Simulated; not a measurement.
# C2H6OSiZn: single points with varied inputs, part 2 of 2

Gaussian basis; the settings change from run to run.

### Step 7. PBEsol/def2-SVPD

Options: D4 dispersion, the search for lower states set to light.

in.yaml

```yaml
crystal:
  periodic: [false, false, false]
  atoms:
    - {symbol: O, position_ang: [-1.503197, 1.846244, 0.771393]}
    - {symbol: Si, position_ang: [-0.011926, 1.187906, 0.472409]}
    - {symbol: C, position_ang: [-0.135314, -0.719249, 0.051949]}
    - {symbol: C, position_ang: [0.701921, -1.171039, -1.138302]}
    - {symbol: Zn, position_ang: [1.039421, 0.780280, -1.639969]}
    - {symbol: H, position_ang: [-1.633046, 2.247112, 1.631435]}
    - {symbol: H, position_ang: [0.801754, 1.392036, 1.720171]}
    - {symbol: H, position_ang: [-1.203390, -0.883528, -0.121570]}
    - {symbol: H, position_ang: [0.145538, -1.238413, 0.976228]}
    - {symbol: H, position_ang: [0.165712, -1.778044, -1.863777]}
    - {symbol: H, position_ang: [1.632537, -1.663315, -0.859967]}
basis:
  gaussian: {orbitals: def2-SVPD}
hamiltonian: {xc: {name: PBEsol}, dispersion: d4}
scf: {lower_state_search: light}
output: {forces: true}
```

On the command line:

```bash
dft run in.yaml --threads 4 --pin off --events-out ev --progress --plain --max-ram 10444MiB
```

Output, shortened:

```text
Functional definition: PBEsol
  name "PBEsol"
  cite "Perdew et al., Phys. Rev. Lett. 100, 136406 (2008) doi:10.1103/PhysRevLett.100.136406"
  cite "Perdew, Burke & Ernzerhof, Phys. Rev. Lett. 77, 3865 (1996) doi:10.1103/PhysRevLett.77.3865"
  parent pbesol
[...]
1514 factors; their error is unknown
[...]
mean field -60419.09790263 eV, -2220.3608943861 hartree, gradient 2.0e-5 eV, S^2 0.000000; 0 other end points of the search recorded, 0 dependent functions left out
[...]
reference -60419.09795895 eV, -2220.3608964559 hartree; 35, 35 occupied and 134, 134 virtual orbitals, 1514 factors
Total energy: -60419.18364967 eV, -2220.3640455318 hartree
Atom 0 at    -1.503197     1.846244     0.771393 Å, force    -0.861521     0.127612    -0.388409 eV/Å
Atom 1 at    -0.011926     1.187906     0.472409 Å, force     0.872705    -0.270866    -0.489121 eV/Å
Atom 2 at    -0.135314    -0.719249     0.051949 Å, force     0.386492     0.191878    -0.475003 eV/Å
Atom 3 at     0.701921    -1.171039    -1.138302 Å, force    -0.164137     0.628086     0.221251 eV/Å
Atom 4 at     1.039421     0.780280    -1.639969 Å, force    -0.075441    -0.185275     0.105576 eV/Å
Atom 5 at    -1.633046     2.247112     1.631435 Å, force    -0.165920     0.328242     0.652630 eV/Å
Atom 6 at     0.801754     1.392036     1.720171 Å, force     0.171934     0.036506     0.278501 eV/Å
Atom 7 at    -1.203390    -0.883528    -0.121570 Å, force    -0.572391    -0.057457    -0.092447 eV/Å
Atom 8 at     0.145538    -1.238413     0.976228 Å, force     0.156436    -0.230346     0.496574 eV/Å
Atom 9 at     0.165712    -1.778044    -1.863777 Å, force    -0.295820    -0.313824    -0.444086 eV/Å
Atom 10 at     1.632537    -1.663315    -0.859967 Å, force     0.547665    -0.254556     0.134534 eV/Å
Dipole moment:     0.067234     0.033555     0.104707 e Å
```

It took 2 s on 4 threads of AMD EPYC 7B13, shared host; peak memory 0.25 GiB.

Largest force 1.036 eV/Å, dipole 0.62 D.

### Step 8. r2SCANh/cc-pVTZ

This run has finite nuclei, D4 dispersion, high accuracy.

Changes to in.yaml since step 7:

```diff
@@ -15,5 +15,5 @@
 basis:
-  gaussian: {orbitals: def2-SVPD}
-hamiltonian: {xc: {name: PBEsol}, dispersion: d4}
-scf: {lower_state_search: light}
+  gaussian: {orbitals: cc-pVTZ, nuclear_model: gaussian}
+hamiltonian: {xc: {name: r2SCANh}, dispersion: d4}
+accuracy: high
 output: {forces: true}
```

Same command.

Output, shortened:

```text
Functional definition: r2SCANh
  name "r2SCANh"
  cite "Bursch, Neugebauer, Ehlert & Grimme, J. Chem. Phys. 156, 134105 (2022) doi:10.1063/5.0086040"
  cite "Furness, Kaplan, Ning, Perdew & Sun, J. Phys. Chem. Lett. 11, 8208 (2020) doi:10.1021/acs.jpclett.0c02405"
  cite "Furness, Kaplan, Ning, Perdew & Sun, J. Phys. Chem. Lett. 11, 9248 (2020) doi:10.1021/acs.jpclett.0c03077"
  parent r2scan
[...]
4894 factors; integrals over basis functions are off by at most 1.1e-8 eV
[...]
mean field -60514.80846723 eV, -2223.8781927602 hartree, gradient 5.4e-8 eV, S^2 0.000000; 0 other end points of the search recorded, 0 dependent functions left out
[...]
reference -60514.80846829 eV, -2223.8781927993 hartree; 35, 35 occupied and 241, 241 virtual orbitals, 4894 factors
Total energy: -60514.87430092 eV, -2223.8806121036 hartree
[...]
Atom 1 at    -0.011926     1.187906     0.472409 Å, force     0.141373     0.051599    -0.031063 eV/Å
Atom 2 at    -0.135314    -0.719249     0.051949 Å, force    -0.069974    -0.045210     0.007206 eV/Å
Atom 3 at     0.701921    -1.171039    -1.138302 Å, force     0.073983    -0.037714    -0.109244 eV/Å
Atom 4 at     1.039421     0.780280    -1.639969 Å, force    -0.080683    -0.095665     0.141582 eV/Å
Atom 5 at    -1.633046     2.247112     1.631435 Å, force     0.017588    -0.030721    -0.084287 eV/Å
Atom 6 at     0.801754     1.392036     1.720171 Å, force     0.011920    -0.009548    -0.005493 eV/Å
Atom 7 at    -1.203390    -0.883528    -0.121570 Å, force     0.074831     0.011014     0.008206 eV/Å
Atom 8 at     0.145538    -1.238413     0.976228 Å, force    -0.009451     0.041887    -0.063433 eV/Å
Atom 9 at     0.165712    -1.778044    -1.863777 Å, force     0.041881     0.029687     0.061801 eV/Å
Atom 10 at     1.632537    -1.663315    -0.859967 Å, force    -0.069773     0.024311    -0.018956 eV/Å
Dipole moment:     0.055343     0.061189     0.098081 e Å
```

Run time: 35 s. Hardware: 4 threads of AMD EPYC 7B13, shared host; peak memory 2.6 GiB.

Largest force 0.189 eV/Å, dipole 0.62 D.

### Step 9. MP2/pcseg-2

Options: unrestricted orbitals, atoms shaken by 0.15 Å, the search for lower states set to full.

in.yaml

```yaml
crystal:
  periodic: [false, false, false]
  atoms:
    - {symbol: O, position_ang: [-1.372584, 1.613738, 0.948509]}
    - {symbol: Si, position_ang: [0.084521, 1.371857, 0.323863]}
    - {symbol: C, position_ang: [-0.255436, -0.883836, -0.056153]}
    - {symbol: C, position_ang: [0.834878, -1.136994, -1.199202]}
    - {symbol: Zn, position_ang: [0.848552, 1.038003, -1.715473]}
    - {symbol: H, position_ang: [-1.921606, 1.971348, 1.697160]}
    - {symbol: H, position_ang: [0.823227, 1.581641, 1.663923]}
    - {symbol: H, position_ang: [-1.607388, -0.750569, -0.278904]}
    - {symbol: H, position_ang: [0.057955, -1.650133, 1.120559]}
    - {symbol: H, position_ang: [0.037230, -1.957917, -1.775875]}
    - {symbol: H, position_ang: [1.482945, -1.805589, -0.777099]}
basis:
  gaussian: {orbitals: pcseg-2}
magnetization: {spin_polarized: true, initial_magnetization: 0}
hamiltonian: {xc: {name: HF}}
correlation: {method: mp2}
scf: {lower_state_search: full}
output: {forces: true}
```

The command is unchanged.

Output, shortened:

```text
Functional definition: HF
  name "HF"
  cite "Fock, Z. Phys. 61, 126 (1930) doi:10.1007/BF01340294"
  parent pbe
[...]
1666 factors; integrals over basis functions are off by at most 9.3e-4 eV
[...]
mean field -60427.34015254 eV, -2220.6637914835 hartree, gradient 7.5e-6 eV, S^2 0.000000; 6 other end points of the search recorded, 0 dependent functions left out
13 core orbitals not correlated, not the lowest: weight in the atoms' cores, before any rotation towards them, 1.000 or more for the frozen orbitals, at most 0.000 for the correlated occupied ones
reference -60427.34015254 eV, -2220.6637914835 hartree; 22, 22 occupied and 229, 229 virtual orbitals, 1666 factors
second order -38.68761242 eV of doubles, -0.00000000 eV of singles
[...]
Total energy: -60466.02776496 eV, -2222.0855350167 hartree
Atom 0 at    -1.372584     1.613738     0.948509 Å, force    -3.287343     1.449786     0.994524 eV/Å
Atom 1 at     0.084521     1.371857     0.323863 Å, force    -0.763321    -2.383937     3.800662 eV/Å
Atom 2 at    -0.255436    -0.883836    -0.056153 Å, force    -0.086074     1.025311     2.110575 eV/Å
Atom 3 at     0.834878    -1.136994    -1.199202 Å, force    -7.521732    -1.023864    -1.413253 eV/Å
Atom 4 at     0.848552     1.038003    -1.715473 Å, force     0.716259    -2.134706    -0.795266 eV/Å
Atom 5 at    -1.921606     1.971348     1.697160 Å, force     1.677583    -0.516107    -1.516323 eV/Å
Atom 6 at     0.823227     1.581641     1.663923 Å, force     0.626323     0.099597    -1.189838 eV/Å
Atom 7 at    -1.607388    -0.750569    -0.278904 Å, force     4.575839    -0.762449     0.534782 eV/Å
Atom 8 at     0.057955    -1.650133     1.120559 Å, force    -1.282215     2.774329    -3.634425 eV/Å
Atom 9 at     0.037230    -1.957917    -1.775875 Å, force     2.788110     2.489970     0.277499 eV/Å
Atom 10 at     1.482945    -1.805589    -0.777099 Å, force     2.556573    -1.017930     0.831063 eV/Å
Dipole moment:    -0.114292     0.521954     0.007135 e Å
```

It took 41 s on 4 threads of AMD EPYC 7B13, shared host; peak memory 1.2 GiB.

Largest force 7.722 eV/Å, dipole 2.57 D, ⟨S²⟩ 0.000.

### Step 10. BLYP/pcseg-2

Set apart from the defaults: charge -1, multiplicity 2, a point charge of 2.00 e beside it, D4 dispersion.

in.yaml

```yaml
crystal:
  periodic: [false, false, false]
  atoms:
    - {symbol: O, position_ang: [-1.503197, 1.846244, 0.771393]}
    - {symbol: Si, position_ang: [-0.011926, 1.187906, 0.472409]}
    - {symbol: C, position_ang: [-0.135314, -0.719249, 0.051949]}
    - {symbol: C, position_ang: [0.701921, -1.171039, -1.138302]}
    - {symbol: Zn, position_ang: [1.039421, 0.780280, -1.639969]}
    - {symbol: H, position_ang: [-1.633046, 2.247112, 1.631435]}
    - {symbol: H, position_ang: [0.801754, 1.392036, 1.720171]}
    - {symbol: H, position_ang: [-1.203390, -0.883528, -0.121570]}
    - {symbol: H, position_ang: [0.145538, -1.238413, 0.976228]}
    - {symbol: H, position_ang: [0.165712, -1.778044, -1.863777]}
    - {symbol: H, position_ang: [1.632537, -1.663315, -0.859967]}
basis:
  gaussian: {orbitals: pcseg-2, point_charges: [{charge: 2.00, position_ang: [6.507, -0.815, 0.602]}]}
total_charge: -1
magnetization: {spin_polarized: true, initial_magnetization: 1}
hamiltonian: {xc: {name: BLYP}, dispersion: d4}
```

Launched as before.

Output:

```text
Functional definition: BLYP
  name "BLYP"
  cite "Becke, Phys. Rev. A 38, 3098 (1988) doi:10.1103/PhysRevA.38.3098"
  cite "Lee, Yang & Parr, Phys. Rev. B 37, 785 (1988) doi:10.1103/PhysRevB.37.785"
  parameter beta = 0.0042
  parameter a = 0.04918
  parameter b = 0.132
  parameter c = 0.2533
  parameter d = 0.349
  exchange = b88_x(beta = beta)
  correlation = lyp_c(a = a, b = b, c = c, d = d)
1497 factors; their error is unknown
mean field evaluation 1: about -60507.9464 eV, gradient 6.9e1 eV
mean field evaluation 2: about -60397.1778 eV, gradient 1.6e2 eV
mean field evaluation 4: about -60521.1686 eV, gradient 2.6e1 eV
mean field evaluation 8: about -60524.9212 eV, gradient 7.1e-1 eV
mean field evaluation 16: about -60524.8578 eV, gradient 3.9e-3 eV
mean field evaluation 32: about -60524.7126 eV, gradient 7.9e-1 eV
mean field -60524.85784244 eV, -2224.2475004876 hartree, gradient 1.5e-5 eV, S^2 0.752092; 5 other end points of the search recorded, 0 dependent functions left out
reference -60524.85823641 eV, -2224.2475149659 hartree; 36, 35 occupied and 228, 229 virtual orbitals, 1497 factors
Total energy: -60525.51414880 eV, -2224.2716193013 hartree
```

Run time: 7.5 s. Hardware: 4 threads of AMD EPYC 7B13, shared host; peak memory 0.53 GiB.

⟨S²⟩ 0.752.

### Step 11. All runs side by side

```tsv
level	charge	multiplicity	geometry	functions	energy (eV)	time
BHLYP/cc-pVTZ	0	1	scaled	276	-60888.728	32 s
r2SCAN/STO-3G	-1	2	relaxed	48	-59800.683	49 s
wB97X-V/def2-SVP	0	1	relaxed	121	-60495.816	6 s
PBE0/ANO-RCC-VTZP	0	1	relaxed	267	-60972.323	12 s
wB97/6-31G*	0	1	relaxed	112	-60508.770	2.9 s
PBEsol/def2-SVPD	0	1	relaxed	169	-60419.184	2 s
r2SCANh/cc-pVTZ	0	1	relaxed	276	-60514.874	35 s
MP2/pcseg-2	0	1	shaken	264	-60466.028	41 s
BLYP/pcseg-2	-1	2	relaxed, point charge	264	-60525.514	7.5 s
```

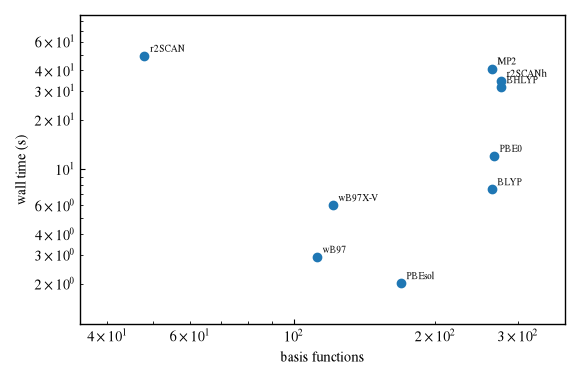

Wall time against the number of basis functions (shared host).

### Step 12. Results

What follows sums up all 2 parts.

```
                                         quantity                  value
                                             runs                      9
                                         quickest  PBEsol/def2-SVPD, 2 s
                                          slowest    r2SCAN/STO-3G, 49 s
spread of total energies, same state and geometry               553.1 eV
                  dipole, same state and geometry         0.62 to 1.27 D
```

**Reading.** Run time spans a factor of 24, from PBEsol/def2-SVPD to r2SCAN/STO-3G. The jobs differ in tasks and options as well as level. Total energies at one charge and spin differ by 553 eV between levels, so only differences within one level mean anything. Some of these runs are scalar-relativistic and others not, which shifts the totals of all-electron atoms past neon by several eV an atom and more; core potentials, where a basis has them, take the core out of the total altogether. At the PBE0-D4/def2-TZVP geometry and in the same state, the sound runs without point charges leave forces up to 1.04 eV/Å (PBEsol/def2-SVPD), against 7.7 eV/Å where the atoms were moved. At that geometry and state the dipole changes by 106 % between the lowest and highest value.
